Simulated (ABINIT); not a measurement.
# TePb (Fm-3m): G0W0 with ABINIT, start to end

Aim: the G0W0 gap of TePb (Fm-3m) on LDA, step by step.

Method: LDA and many-body steps on it, plane waves, in ABINIT 10.8.3.

**Experimental background.**

- Gap 0.19 eV: direct gap at L; earlier experiment (Expt. column of Table 1); 4 K; bulk crystal (literature value) (quoted in “Electronic band structure of epitaxial PbTe (111) thin films observed by angle-resolved photoemission spectroscopy”, 2017, arxiv:1704.07516).

- Gap 0.32 eV: direct gap at L; earlier experiment (Expt. column of Table 1); 300 K; bulk crystal (literature value) (quoted in “Electronic band structure of epitaxial PbTe (111) thin films observed by angle-resolved photoemission spectroscopy”, 2017, arxiv:1704.07516).

- Gap 0.37 eV: thermally activated gap from Seebeck maximum; Seebeck coefficient maximum; bulk crystal (Bridgman-grown p-type crystal, maximum near 450-500 K) (“Site-Specific Contributions to the Band Inversion in a Topological Crystalline Insulator”, 2015, arxiv:1506.06328).

**1. Set-up**

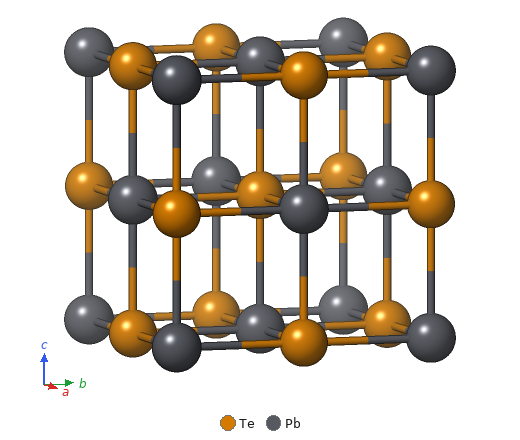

The starting structure, seen slightly off an axis (tellurium orange, lead dark grey). This picture shows the conventional cell, with its axes. Some periodic images of atoms are drawn too.

The cell and positions come from the Crystallography Open Database and are kept as given unless a step says otherwise. Spin-orbit coupling is left out unless a step names it.

**2. Ground state**

This step: ABINIT 10.8.3; DFT, LDA, plane waves, norm-conserving pseudopotentials.

The ground-state density comes first.

run.abi reads:

```
acell 3*1.0 Angstrom
rprim 
  0.000000000000 3.231000000000 3.231000000000
  3.231000000000 -0.000000000000 3.231000000000
  3.231000000000 3.231000000000 -0.000000000000
ntypat 2
znucl 52 82
natom 2
typat 1 2
xred 
  0.500000000000 0.500000000000 0.500000000000
  0.000000000000 0.000000000000 0.000000000000
pp_dirpath "pseudos"
pseudos "Te.upf, Pb.upf"
ecut 34
ngkpt 6 6 6
nshiftk 1
shiftk 0 0 0
kptopt 1
chksymbreak 0
nband 20
occopt 1
tolvrs 1e-10
nstep 60
prtwf 0
optforces 0
optstress 0
indata_prefix "in"
outdata_prefix "out"
tmpdata_prefix "tmp"
```

Run with:

```sh
$ OMP_NUM_THREADS=1 mpirun -n 4 abinit run.abi > log
```

Numbers of over 12 decimals in the logs are rounded to 6 here.

What it wrote:

```text
.Version 10.8.3 of ABINIT. v10.8.2 released Aug 2026.

 Symmetries : space group Fm -3 m (#225); Bravais cF (face-center cubic)
================================================================================
 Values of the parameters that define the memory need of the present run
     intxc =       0    ionmov =       0      iscf =       7    lmnmax =       6
     lnmax =       6     mgfft =      48  mpssoang =       3    mqgrid =    3001
     natom =       2  nloc_mem =       1    nspden =       1   nspinor =       1
    nsppol =       1      nsym =      48    n1xccc =    2501    ntypat =       2
    occopt =       1   xclevel =       1
-    mband =          20        mffmem =           1         mkmem =           4
       mpw =        4333          nfft =      110592          nkpt =          16
================================================================================
  Rough estimation (10% accuracy) of disk space for files :
================================================================================

--------------------------------------------------------------------------------
------------- Echo of variables that govern the present computation ------------
--------------------------------------------------------------------------------
 -outvars: echo values of preprocessed input variables --------
            acell      1.8897261259E+00  1.8897261259E+00  1.8897261259E+00 Bohr

      chksymbreak           0
             ecut      3.40000000E+01 Hartree
-          fftalg         312

              ixc       -1012
              kpt      0.00000000E+00  0.00000000E+00  0.00000000E+00
                       1.66666667E-01  0.00000000E+00  0.00000000E+00
                       3.33333333E-01  0.00000000E+00  0.00000000E+00
                       5.00000000E-01  0.00000000E+00  0.00000000E+00
                       1.66666667E-01  1.66666667E-01  0.00000000E+00
                       3.33333333E-01  1.66666667E-01  0.00000000E+00
                       5.00000000E-01  1.66666667E-01  0.00000000E+00
                      -3.33333333E-01  1.66666667E-01  0.00000000E+00
                      -1.66666667E-01  1.66666667E-01  0.00000000E+00
   [... 5 further rows ...]
                      -3.33333333E-01  3.33333333E-01  1.66666667E-01
                      -3.33333333E-01  5.00000000E-01  1.66666667E-01
         kptrlatt        6    0    0      0    6    0      0    0    6
          kptrlen      5.18086259E+01
P           mkmem           4
            natom           2
            nband          20
            ngfft          48      48      48
             nkpt          16
            nstep          60
             nsym          48
           ntypat           2
              occ      2.000000  2.000000  2.000000  2.000000  2.000000  2.000000
                       2.000000  2.000000  2.000000  2.000000  2.000000  2.000000
                       2.000000  2.000000  2.000000  0.000000  0.000000  0.000000
                       0.000000  0.000000
        optforces           0
        optstress           0
            prtwf           0
            rprim      0.0000000000E+00  3.2310000000E+00  3.2310000000E+00
[...]
spgroup         225

           tolvrs      1.00000000E-10

             xred      5.0000000000E-01  5.0000000000E-01  5.0000000000E-01
[...]
znucl       52.00000   82.00000

================================================================================

 chkinp: Checking input parameters for consistency.

================================================================================
== DATASET  1 ==================================================================
-   mpi_nproc: 4, omp_nthreads: 1 (-1 if OMP is not activated)

--- !DatasetInfo
iteration_state: {dtset: 1, }
dimensions: {natom: 2, nkpt: 16, mband: 20, nsppol: 1, nspinor: 1, nspden: 1, mpw: 4333, }
cutoff_energies: {ecut:  34.0, pawecutdg:  -1.0, }
electrons: {nelect:   3.00000000E+01, charge:   0.00000000E+00, occopt:   1.00000000E+00, tsmear:   1.00000000E-02, }

 Real(R)+Recip(G) space primitive vectors, cartesian coordinates (Bohr,Bohr^-1):
 R(1)=  0.0000000  6.1057051  6.1057051  G(1)= -0.0818906  0.0818906  0.0818906
 R(2)=  6.1057051  0.0000000  6.1057051  G(2)=  0.0818906 -0.0818906  0.0818906
 R(3)=  6.1057051  6.1057051  0.0000000  G(3)=  0.0818906  0.0818906 -0.0818906
 Unit cell volume ucvol=  4.5523692E+02 bohr^3
 Angles (23,13,12)=  6.00000000E+01  6.00000000E+01  6.00000000E+01 degrees

 getcut: wavevector=  0.0000  0.0000  0.0000  ngfft=  48  48  48
         ecut(hartree)=     34.000   => boxcut(ratio)=   2.11780

--- Pseudopotential description ------------------------------------------------
- Te Generated using ONCVPSP code by D. R. Hamann
- 52.00000  16.00000  180309                  znucl, zion, pspdat
12 -1012 2 -1 1278                            pspcod,pspxc,lmax,lloc,mmax
     nproj     2     2     2
  pspatm : epsatm=   36.15519577
         --- l  ekb(1:nproj) -->
[...]
pspatm: atomic psp has been read  and splines computed

- Pb Generated using ONCVPSP code by D. R. Hamann
- 82.00000  14.00000  180309                  znucl, zion, pspdat
12 -1012 2 -1 1638                            pspcod,pspxc,lmax,lloc,mmax
     nproj     2     2     2
  pspatm : epsatm=   44.14136491
         --- l  ekb(1:nproj) -->
[...]
2   -3.250355   -0.847110
 pspatm: atomic psp has been read  and splines computed

   2.40889682E+03                                ecore*ucvol(ha*bohr**3)
--------------------------------------------------------------------------------

_setup2: Arith. and geom. avg. npw (full set) are    4307.875    4307.850

================================================================================

--- !BeginCycle
iteration_state: {dtset: 1, }
solver: {iscf: 7, nstep: 60, nline: 4, wfoptalg: 0, }
tolerances: {tolvrs: 1.00E-10, }

     iter   Etot(hartree)      deltaE(h)  residm     vres2
 ETOT  1  -174.69575407301    -1.747E+02 4.085E-01 7.275E+01
 ETOT  2  -174.91703735280    -2.213E-01 2.739E-03 1.451E+01
 ETOT  3  -174.91927207990    -2.235E-03 3.351E-03 5.119E-01
 ETOT  4  -174.91934180102    -6.972E-05 6.397E-04 3.907E-03
 ETOT  5  -174.91934204703    -2.460E-07 5.955E-04 1.558E-04
 ETOT  6  -174.91934206674    -1.971E-08 1.071E-04 2.534E-05
 ETOT  7  -174.91934206977    -3.031E-09 1.887E-04 9.771E-08
 ETOT  8  -174.91934206979    -1.535E-11 1.336E-04 2.354E-09
 ETOT  9  -174.91934206979    -3.809E-12 2.259E-04 4.008E-10
 ETOT 10  -174.91934206978     1.336E-11 1.388E-04 2.979E-13

 At SCF step   10       vres2   =  2.98E-13 < tolvrs=  1.00E-10 =>converged.

--- !ResultsGS
iteration_state: {dtset: 1, }
comment   : Summary of ground state results
lattice_vectors:
- [  0.0000000,   6.1057051,   6.1057051, ]
- [  6.1057051,  -0.0000000,   6.1057051, ]
- [  6.1057051,   6.1057051,  -0.0000000, ]
lattice_lengths: [   8.63477,    8.63477,    8.63477, ]
lattice_angles: [ 60.000,  60.000,  60.000, ] # degrees, (23, 13, 12)
lattice_volume:   4.5523692E+02
convergence: {deltae:  1.336E-11, res2:  2.979E-13, residm:  1.388E-04, diffor:  0.000E+00, }
etotal    :  -1.74919342E+02
entropy   :   0.00000000E+00
fermie    :   1.42413081E-01
cartesian_stress_tensor: null
pressure_GPa: null
xred      :
- [  5.0000E-01,   5.0000E-01,   5.0000E-01, Te]
- [  0.0000E+00,   0.0000E+00,   0.0000E+00, Pb]
cartesian_forces: null
force_length_stats: {min: null, max: null, mean: null, }

 Integrated electronic density in atomic spheres:
 ------------------------------------------------
 Atom  Sphere_radius  Integrated_density
    1        2.00000         11.96823042
    2        2.00000         10.05651867
================================================================================

 ----iterations are completed or convergence reached----

 Mean square residual over all n,k,spin=   53.096E-08; max=  13.878E-05
 reduced coordinates (array xred) for    2 atoms
       0.500000000000      0.500000000000      0.500000000000
       0.000000000000      0.000000000000      0.000000000000
 rms dE/dt=  0.0000E+00; max dE/dt=  0.0000E+00; dE/dt below (all hartree)
    1       0.000000000000      0.000000000000      0.000000000000
    2       0.000000000000      0.000000000000      0.000000000000

 cartesian coordinates (angstrom) at end:
    1      3.231000     3.231000     3.231000
    2      0.000000     0.000000     0.000000
 length scales=  1.889726125908  1.889726125908  1.889726125908 bohr
              =  1.000000000000  1.000000000000  1.000000000000 angstroms
 prteigrs : about to open file out_EIG
 Fermi (or HOMO) energy (hartree) =   0.14241   Average Vxc (hartree)=  -0.37031
 Eigenvalues (hartree) for nkpt=  16  k points:
 kpt#   1, nband= 20, wtk=  0.00463, kpt=  0.0000  0.0000  0.0000 (reduced coord)
  -1.18283   -1.18283   -1.18262   -1.18262   -1.18262   -0.46734   -0.46734   -0.46689
  -0.46689   -0.46689   -0.30080   -0.06840    0.09444    0.09444    0.09444    0.29069
   0.29069    0.29069    0.35823    0.35823
 prteigrs : prtvol=0 or 1, do not print more k-points.

--- !EnergyTerms
iteration_state     : {dtset: 1, }
comment             : Components of total free energy in Hartree
kinetic             :  9.11945195200957E+01
hartree             :  4.08767377920935E+01
xc                  : -4.39967014451963E+01
Ewald energy        : -1.04842845445474E+02
psp_core            :  5.29152346916194E+00
local_psp           : -1.20342564182599E+02
non_local_psp       : -4.31000117778626E+01
total_energy        : -1.74919342069781E+02
total_energy_eV     : -4.75979777895368E+03
band_energy         : -1.68688552389762E+01

== END DATASET(S) ==============================================================
================================================================================

 -outvars: echo values of variables after computation  --------
           etotal     -1.7491934207E+02
            nband          20
             nkpt          16
          spgroup         225
 [... the other variables as echoed above ...]

 Calculation completed.
```

Run time: 68 s. Hardware: 4 MPI ranks of Intel Xeon at 2.80GHz (Skylake/Cascade Lake), shared host; peak memory 0.36 GiB.

Numbers from this step:

* total energy: -4759.7978 eV
* gap: 0.6555 eV
* k of the valence top: 0.5, 0, 0
* k of the conduction bottom: 0.5, 0, 0
* least direct gap: 0.6555 eV

The gap is direct, at (0.500, 0.000, 0.000).

(Part 1 of 3 ends here.)

[Paths, hosts, dates, memory and timing lines, banners, echoed tables and standing remarks are left out of the program output.]

[Logs are printed without paths, hosts, clocks, repeated set-up lines and the standing remarks that a program may print on its own settings, such as how far it seeks lower states.]

[Runs of the session that timed out or met a known fault of the program may be left out.]

[Hosts, paths, dates, database ids (printed as entryN), source tags and the programs' standing remarks are cut or masked in the printed files.]

[G0W0 gaps are taken among the corrected bands and points alone; a level outside them can change the order at an edge.]

[Where the unnamed code stands beside ABINIT at settings called matched, ABINIT's density can come from a denser mesh and the files from another edition; pairs whose starting gaps differed by over 0.03 eV were left out, so agreement reads better than it is.]
